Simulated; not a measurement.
# CHAl (singlet): correlated methods under varied settings at angle Al1–C2–H3 = 119.4°

Aim: run CHAl (singlet) at one geometry under a spread of methods and options, and see what each costs and gives.

Method: the settings change from run to run; program: unnamed code, Gaussian basis.

14 further runs of the same task are left out: 2 for a mislabelled method, 8 that didn't finish, 4 set aside as unsound or not needed.

**1. The system**

The geometry derives from a PBE0/def2-TZVP stationary point (not a proven minimum). One angle is set to the value named; bond lengths are kept.

3 atoms, charge 0, spin multiplicity 1.

Atoms are counted from 1 here; the program's logs count them from 0.

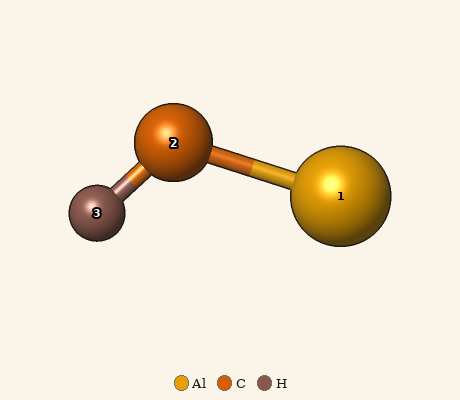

The geometry (aluminium amber, carbon orange, hydrogen brown); atoms are numbered from 1 in the order of the file.

**2. CCSDT(Q)/B/cc-pVDZ**

Input file in.yaml:

```yaml
crystal:
  periodic: [false, false, false]
  atoms:
    - {symbol: Al, position_ang: [0.000000, 0.109882, 0.606418]}
    - {symbol: C, position_ang: [0.000000, -0.290874, -1.200151]}
    - {symbol: H, position_ang: [0.000000, 0.524660, -1.932082]}
basis:
  gaussian: {orbitals: cc-pVDZ}
magnetization: {spin_polarized: false}
hamiltonian: {xc: {name: r2SCAN}}
correlation: {method: ccsdt_q_b, electrons: outside_noble_gas, diis_vectors: 4}
scf: {lower_state_search: light}
```

Started as:

```console
$ dft run in.yaml --threads 1 --pin off --events-out ev --progress --plain --max-ram 2393MiB
```

What it wrote, shortened:

```text
Functional definition: r2SCAN
  name "r2SCAN"
  cite "Furness, Kaplan, Ning, Perdew & Sun, J. Phys. Chem. Lett. 11, 8208 (2020) doi:10.1021/acs.jpclett.0c02405"
  cite "Furness, Kaplan, Ning, Perdew & Sun, J. Phys. Chem. Lett. 11, 9248 (2020) doi:10.1021/acs.jpclett.0c03077"
  parent r2scan
[...]
682 factors; integrals over basis functions are off by at most 1.6e-7 eV
[...]
mean field -7643.18802037 eV, -280.8819790095 hartree, gradient 9.3e-7 eV, S^2 0.000000; 7 other end points of the search recorded, 0 dependent functions left out; unrestricted orbitals would lower it
unrestricted determinant -7625.57638175 eV, -280.2347632279 hartree, S^2 1.2283
6 core orbitals not correlated: weight in the atoms' cores, before any rotation towards them, 1.000 or more for the frozen orbitals, at most 0.000 for the correlated occupied ones
reference -7623.23716833 eV, -280.1487987204 hartree; 4, 4 occupied and 27, 27 virtual orbitals, 682 factors
second order -5.75228261 eV of doubles, -0.29871445 eV of singles
cycle   1  -5.53395984 eV  change    5.1e-1 eV  update   1.9e-1
[...]
cycle  39  -6.67964025 eV  change   -4.9e-7 eV  update   3.0e-7
perturbative correction -0.06899848 eV, -0.0025356473 hartree
Total energy: -7629.98580706 eV, -280.3968066192 hartree
```

Wall time 8.5 s (1 thread of Arm Neoverse V1, shared host).

From the report: correlation -6.7486 eV; T1 0.018; largest double amplitude 0.22. The orbitals are Kohn-Sham ones, so correlation energy and T1 don't compare with those on Hartree-Fock orbitals.

**3. CCSD/STO-3G**

Input file in.yaml:

```yaml
crystal:
  periodic: [false, false, false]
  atoms:
    - {symbol: Al, position_ang: [0.000000, 0.109882, 0.606418]}
    - {symbol: C, position_ang: [0.000000, -0.290874, -1.200151]}
    - {symbol: H, position_ang: [0.000000, 0.524660, -1.932082]}
basis:
  gaussian: {orbitals: STO-3G}
magnetization: {spin_polarized: false}
hamiltonian: {xc: {name: PBE0}}
correlation: {method: ccsd, electrons: all}
accuracy: high
```

Launched as before.

What it wrote, shortened:

```text
Functional definition: PBE0
  name "PBE0"
  cite "Adamo & Barone, J. Chem. Phys. 110, 6158 (1999) doi:10.1063/1.478522"
  cite "Perdew, Burke & Ernzerhof, Phys. Rev. Lett. 77, 3865 (1996) doi:10.1103/PhysRevLett.77.3865"
  parent pbe
[...]
244 factors; integrals over basis functions are off by at most 2.0e-8 eV
[...]
mean field -7545.57937490 eV, -277.2949274500 hartree, gradient 1.8e-8 eV, S^2 0.000000; 4 other end points of the search recorded, 0 dependent functions left out; unrestricted orbitals would lower it
unrestricted determinant -7532.13672524 eV, -276.8009191869 hartree, S^2 1.0996
reference -7529.29776623 eV, -276.6965893676 hartree; 10, 10 occupied and 5, 5 virtual orbitals, 244 factors
second order -3.28294020 eV of doubles, -0.29940899 eV of singles
cycle   1  -3.30465451 eV  change    2.8e-1 eV  update   1.4e-1
[...]
cycle  31  -4.04789772 eV  change    2.0e-9 eV  update   1.6e-9
WARN: the results are in doubt because among natural orbitals full CI differs from the method by -0.242 eV
Total energy: -7533.34566395 eV, -276.8453468651 hartree
In doubt: among natural orbitals full CI differs from the method by -0.242 eV
```

Wall time 1.9 s (1 thread of Arm Neoverse V1, shared host).

From the report: correlation -4.0479 eV; T1 0.015; largest double amplitude 0.35. The orbitals are Kohn-Sham ones, so correlation energy and T1 don't compare with those on Hartree-Fock orbitals. Mind the lines of doubt at the end of the log.

**4. CCSD on RHF/cc-pVTZ**

Changes to in.yaml since step 3:

```diff
@@ -7,6 +7,4 @@
 basis:
-  gaussian: {orbitals: STO-3G}
+  gaussian: {orbitals: cc-pVTZ}
 magnetization: {spin_polarized: false}
-hamiltonian: {xc: {name: PBE0}}
-correlation: {method: ccsd, electrons: all}
-accuracy: high
+correlation: {method: ccsd, electrons: outside_noble_gas}
```

Same command.

What it wrote, shortened:

```text
Functional definition: HF
  name "HF"
  cite "Fock, Z. Phys. 61, 126 (1930) doi:10.1007/BF01340294"
  parent pbe
[...]
473 factors; integrals over basis functions are off by at most 1.2e-3 eV
[...]
mean field -7624.66645161 eV, -280.2013239121 hartree, gradient 2.7e-9 eV, S^2 0.000000; 10 other end points of the search recorded, 0 dependent functions left out; unrestricted orbitals would lower it
[...]
determinant -7624.66645161 eV, -280.2013239121 hartree, with singles and doubles -7630.60241914 eV, -280.4194666954 hartree
determinant -7624.42630022 eV, -280.1924985112 hartree, with singles and doubles -7630.95006610 eV, -280.4322424854 hartree
determinant -7624.66645161 eV, -280.2013239121 hartree, with singles and doubles -7630.49631593 eV, -280.4155674743 hartree
determinant -7624.42630022 eV, -280.1924985112 hartree, with singles and doubles -7630.87251186 eV, -280.4293924197 hartree
[...]
unrestricted determinant -7626.14813201 eV, -280.2557746627 hartree, S^2 1.2395
6 core orbitals not correlated: weight in the atoms' cores, before any rotation towards them, 1.000 or more for the frozen orbitals, at most 0.000 for the correlated occupied ones
reference -7624.42630022 eV, -280.1924985112 hartree; 4, 4 occupied and 68, 68 virtual orbitals, 473 factors
second order -5.41240370 eV of doubles, -0.00000000 eV of singles
cycle   1  -6.44621324 eV  change   -1.6e-6 eV  update   1.9e-6
WARN: the results are in doubt because among natural orbitals full CI differs from the method by -0.152 eV
Total energy: -7630.87251346 eV, -280.4293924784 hartree
In doubt: among natural orbitals full CI differs from the method by -0.152 eV
```

It took 8.5 s on 1 thread of Arm Neoverse V1, shared host.

From the report: correlation -6.4462 eV; T1 0.090; largest double amplitude 0.15. The program marks this result as in doubt; its last lines say why.

**5. MRCISD+Q(relaxed)(8,6)/6-31G***

Input file in.yaml:

```yaml
crystal:
  periodic: [false, false, false]
  atoms:
    - {symbol: Al, position_ang: [0.000000, 0.109882, 0.606418]}
    - {symbol: C, position_ang: [0.000000, -0.290874, -1.200151]}
    - {symbol: H, position_ang: [0.000000, 0.524660, -1.932082]}
basis:
  gaussian: {orbitals: "6-31G*"}
correlation: {method: fic_mrcisd_q_relaxed, electrons: outside_noble_gas, active_space: {window: {electrons: 8, orbitals: 6}, states: [{multiplicity: 1, weights: [0.5, 1, 1]}, {multiplicity: 3, weights: [1]}]}}
scf: {lower_state_search: off}
```

Same command.

What it wrote:

```text
Functional definition: HF
  name "HF"
  cite "Fock, Z. Phys. 61, 126 (1930) doi:10.1007/BF01340294"
  parent pbe
  exchange = exact_x
  correlation = 0
these checks for a lower state are left out or cut short: stability, starts, cluster_reference, orbital_swaps, neighbouring_geometries, increment
612 factors; integrals over basis functions are off by at most 1.9e-7 eV
mean field evaluation 1: about -7619.6052 eV, gradient 2.8e1 eV
mean field evaluation 2: about -7619.6093 eV, gradient 2.8e1 eV
mean field evaluation 4: about -7623.0198 eV, gradient 3.5e0 eV
mean field evaluation 8: about -7623.3266 eV, gradient 1.0e-1 eV
mean field -7623.32657169 eV, -280.1520842331 hartree, gradient 5.7e-6 eV, S^2 0.000000; 0 other end points of the search recorded, 0 dependent functions left out
reference -7623.32657169 eV, -280.1520842331 hartree; 10, 10 occupied and 26, 26 virtual orbitals, 612 factors
state -7625.02368379 eV, -280.2144519525 hartree
state -7624.42821742 eV, -280.1925689671 hartree
state -7624.29673342 eV, -280.1877370192 hartree
contracted CI cycle   1: correlation 0.00000000 eV, 0.0000000000 hartree, residual 1.59e1 eV
contracted CI cycle   2: correlation -3.61247029 eV, -0.1327558346 hartree, residual 3.54e0 eV
contracted CI cycle   3: correlation -3.82170035 eV, -0.1404448976 hartree, residual 1.60e0 eV
contracted CI cycle   4: correlation -3.86550428 eV, -0.1420546621 hartree, residual 7.25e-1 eV
contracted CI cycle   5: correlation -3.87430231 eV, -0.1423779838 hartree, residual 3.64e-1 eV
contracted CI cycle   6: correlation -3.87725573 eV, -0.1424865198 hartree, residual 1.37e-1 eV
contracted CI cycle   7: correlation -3.87764559 eV, -0.1425008470 hartree, residual 6.74e-2 eV
contracted CI cycle   8: correlation -3.87776899 eV, -0.1425053819 hartree, residual 3.71e-2 eV
contracted CI cycle   9: correlation -3.87779811 eV, -0.1425064520 hartree, residual 1.99e-2 eV
contracted CI cycle  10: correlation -3.87780642 eV, -0.1425067575 hartree, residual 9.01e-3 eV
contracted CI cycle  11: correlation -3.87780842 eV, -0.1425068310 hartree, residual 4.26e-3 eV
contracted CI cycle  12: correlation -3.87780885 eV, -0.1425068467 hartree, residual 2.66e-3 eV
contracted CI cycle  13: correlation -3.87780897 eV, -0.1425068513 hartree, residual 1.48e-3 eV
contracted CI cycle  14: correlation -3.87780903 eV, -0.1425068532 hartree, residual 6.80e-4 eV
state -7625.02368379 eV, -280.2144519525 hartree; corrected -7629.24108641 eV, -280.3694386404 hartree
contracted CI cycle   1: correlation 0.00000000 eV, 0.0000000000 hartree, residual 1.62e1 eV
contracted CI cycle   2: correlation -3.72322069 eV, -0.1368258366 hartree, residual 3.47e0 eV
contracted CI cycle   3: correlation -3.95382363 eV, -0.1453003384 hartree, residual 1.74e0 eV
contracted CI cycle   4: correlation -4.01764533 eV, -0.1476457428 hartree, residual 6.70e-1 eV
contracted CI cycle   5: correlation -4.03083155 eV, -0.1481303274 hartree, residual 3.03e-1 eV
contracted CI cycle   6: correlation -4.03338264 eV, -0.1482240781 hartree, residual 1.67e-1 eV
contracted CI cycle   7: correlation -4.03425775 eV, -0.1482562378 hartree, residual 8.34e-2 eV
contracted CI cycle   8: correlation -4.03442881 eV, -0.1482625243 hartree, residual 3.88e-2 eV
contracted CI cycle   9: correlation -4.03446440 eV, -0.1482638319 hartree, residual 1.67e-2 eV
contracted CI cycle  10: correlation -4.03447112 eV, -0.1482640790 hartree, residual 8.03e-3 eV
contracted CI cycle  11: correlation -4.03447252 eV, -0.1482641303 hartree, residual 3.34e-3 eV
contracted CI cycle  12: correlation -4.03447276 eV, -0.1482641392 hartree, residual 1.37e-3 eV
contracted CI cycle  13: correlation -4.03447279 eV, -0.1482641405 hartree, residual 5.70e-4 eV
contracted CI cycle  14: correlation -4.03447280 eV, -0.1482641408 hartree, residual 2.23e-4 eV
state -7624.42821742 eV, -280.1925689671 hartree; corrected -7628.88967755 eV, -280.3565246029 hartree
contracted CI cycle   1: correlation -0.00000000 eV, -0.0000000000 hartree, residual 1.59e1 eV
contracted CI cycle   2: correlation -3.56595584 eV, -0.1310464599 hartree, residual 2.94e0 eV
contracted CI cycle   3: correlation -3.72024228 eV, -0.1367163822 hartree, residual 1.30e0 eV
contracted CI cycle   4: correlation -3.75237097 eV, -0.1378970895 hartree, residual 6.48e-1 eV
contracted CI cycle   5: correlation -3.76054613 eV, -0.1381975212 hartree, residual 3.75e-1 eV
contracted CI cycle   6: correlation -3.76352218 eV, -0.1383068891 hartree, residual 1.71e-1 eV
contracted CI cycle   7: correlation -3.76426056 eV, -0.1383340240 hartree, residual 1.01e-1 eV
contracted CI cycle   8: correlation -3.76461356 eV, -0.1383469967 hartree, residual 8.43e-2 eV
contracted CI cycle   9: correlation -3.76494787 eV, -0.1383592823 hartree, residual 9.04e-2 eV
contracted CI cycle  10: correlation -3.76530321 eV, -0.1383723406 hartree, residual 8.99e-2 eV
contracted CI cycle  11: correlation -3.76556545 eV, -0.1383819778 hartree, residual 5.67e-2 eV
contracted CI cycle  12: correlation -3.76564177 eV, -0.1383847826 hartree, residual 2.90e-2 eV
contracted CI cycle  13: correlation -3.76565807 eV, -0.1383853816 hartree, residual 1.59e-2 eV
contracted CI cycle  14: correlation -3.76566281 eV, -0.1383855559 hartree, residual 8.04e-3 eV
contracted CI cycle  15: correlation -3.76566430 eV, -0.1383856106 hartree, residual 3.44e-3 eV
contracted CI cycle  16: correlation -3.76566457 eV, -0.1383856206 hartree, residual 1.53e-3 eV
contracted CI cycle  17: correlation -3.76566463 eV, -0.1383856227 hartree, residual 7.18e-4 eV
state -7624.29673342 eV, -280.1877370192 hartree; corrected -7628.38644107 eV, -280.3380310032 hartree
state -7625.81525010 eV, -280.2435414779 hartree
contracted CI cycle   1: correlation 0.00000000 eV, 0.0000000000 hartree, residual 1.58e1 eV
contracted CI cycle   2: correlation -3.56872944 eV, -0.1311483878 hartree, residual 2.93e0 eV
contracted CI cycle   3: correlation -3.73436551 eV, -0.1372354011 hartree, residual 1.36e0 eV
contracted CI cycle   4: correlation -3.77399150 eV, -0.1386916295 hartree, residual 5.42e-1 eV
contracted CI cycle   5: correlation -3.78170592 eV, -0.1389751293 hartree, residual 2.01e-1 eV
contracted CI cycle   6: correlation -3.78275849 eV, -0.1390138104 hartree, residual 9.40e-2 eV
contracted CI cycle   7: correlation -3.78301512 eV, -0.1390232416 hartree, residual 4.53e-2 eV
contracted CI cycle   8: correlation -3.78306710 eV, -0.1390251515 hartree, residual 2.00e-2 eV
contracted CI cycle   9: correlation -3.78307758 eV, -0.1390255369 hartree, residual 9.11e-3 eV
contracted CI cycle  10: correlation -3.78307989 eV, -0.1390256216 hartree, residual 4.54e-3 eV
contracted CI cycle  11: correlation -3.78308037 eV, -0.1390256393 hartree, residual 2.09e-3 eV
contracted CI cycle  12: correlation -3.78308047 eV, -0.1390256429 hartree, residual 8.31e-4 eV
contracted CI cycle  13: correlation -3.78308048 eV, -0.1390256435 hartree, residual 3.35e-4 eV
state -7625.81525010 eV, -280.2435414779 hartree; corrected -7629.92600244 eV, -280.3946088401 hartree
Total energy: -7629.09218979 eV, -280.3639667904 hartree
Checks for a lower state left out: stability, starts, cluster_reference, orbital_swaps, neighbouring_geometries, increment
```

Wall time 2.8 s (1 thread of Arm Neoverse V1, shared host).

From the report: 113 determinants; active occupations (of the averaged states) 2.00, 1.99, 1.86, 1.17, 0.87, 0.11.

[end of part 1 of 2]
